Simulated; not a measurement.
Single-point calculation of C₂HSi₂

C₂HSi₂, multiplicity 2, computed with UKS PBE-D4/def2-TZVPP.

The geometry comes from this level: PBE0-D4/def2-TZVP.

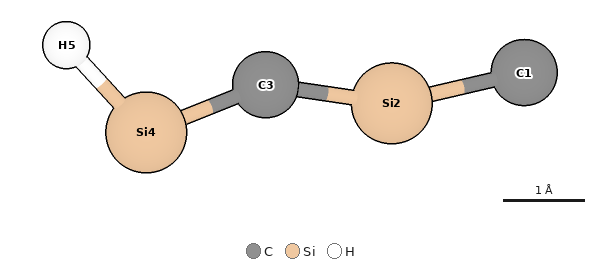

*The structure as given in the input (ball-and-stick view, seen at a tilt; atoms are numbered from 1 in the order of the input).*

Bond lengths as drawn: C–Si 1.69 to 1.80 Å and H–Si 1.51 Å.

**The input**
```yaml
crystal:
  periodic: [false, false, false]
  atoms:
    - {symbol: C, position_ang: [0.873545, -2.443915, 1.977789]}
    - {symbol: Si, position_ang: [0.137181, -1.213594, 0.888673]}
    - {symbol: C, position_ang: [-0.003275, 0.145727, -0.103774]}
    - {symbol: Si, position_ang: [-0.901168, 1.180133, -1.101930]}
    - {symbol: H, position_ang: [-0.106284, 2.331648, -1.660757]}
basis:
  gaussian: {orbitals: def2-TZVPP}
magnetization: {spin_polarized: true, initial_magnetization: 1}
hamiltonian: {xc: pbe, dispersion: d4}
```

Hardware: 2 threads of Arm Neoverse V1, 23 GiB of memory available, shared host.

Run as:
```bash
dft run in.yaml --threads 2 --pin off --events-out ev --progress --plain --max-ram 4352MiB
```

**Output**
```
Functional definition: PBE
  name "PBE"
  cite "Perdew, Burke & Ernzerhof, Phys. Rev. Lett. 77, 3865 (1996) doi:10.1103/PhysRevLett.77.3865"
  parent pbe
  parameter kappa = 0.804
  parameter beta = 0.06672455060314922
  exchange = pbe_x(kappa = kappa, mu = beta*pi^2/3)
  correlation = pbe_c(beta = beta)
995 factors; their error is unknown
mean field evaluation 1: about -17796.5901 eV, gradient 7.0e1 eV
mean field evaluation 2: about -17548.5113 eV, gradient 1.6e2 eV
mean field evaluation 4: about -17714.1311 eV, gradient 9.4e1 eV
mean field evaluation 8: about -17826.9042 eV, gradient 1.7e0 eV
mean field evaluation 16: about -17826.9992 eV, gradient 2.0e-5 eV
mean field evaluation 32: about -17826.9747 eV, gradient 1.2e0 eV
mean field evaluation 64: about -17826.9049 eV, gradient 4.6e-1 eV
mean field -17826.99920017 eV, -655.1301370320 hartree, gradient 2.0e-5 eV, S^2 1.163169; 8 other end points of the search recorded, 0 dependent functions left out
reference -17826.99923801 eV, -655.1301384228 hartree; 21, 20 occupied and 139, 140 virtual orbitals, 995 factors
Total energy: -17827.15027004 eV, -655.1356887475 hartree
```

**Results in brief**

| quantity | value |
| --- | --- |
| outcome | converged |
| total energy | −17827.1503 eV |
| mean-field energy | −17826.9992 eV |
| dispersion energy | −0.1510 eV |
| ⟨S²⟩ | 1.163 |
| SCF solution under orbital rotations | stable |
| wall time | 14 s (CPU time 25 s) |
| peak memory | 0.27 GiB |

⟨S²⟩ is 1.16 against 0.75 for a pure state: the solution is spin-contaminated.
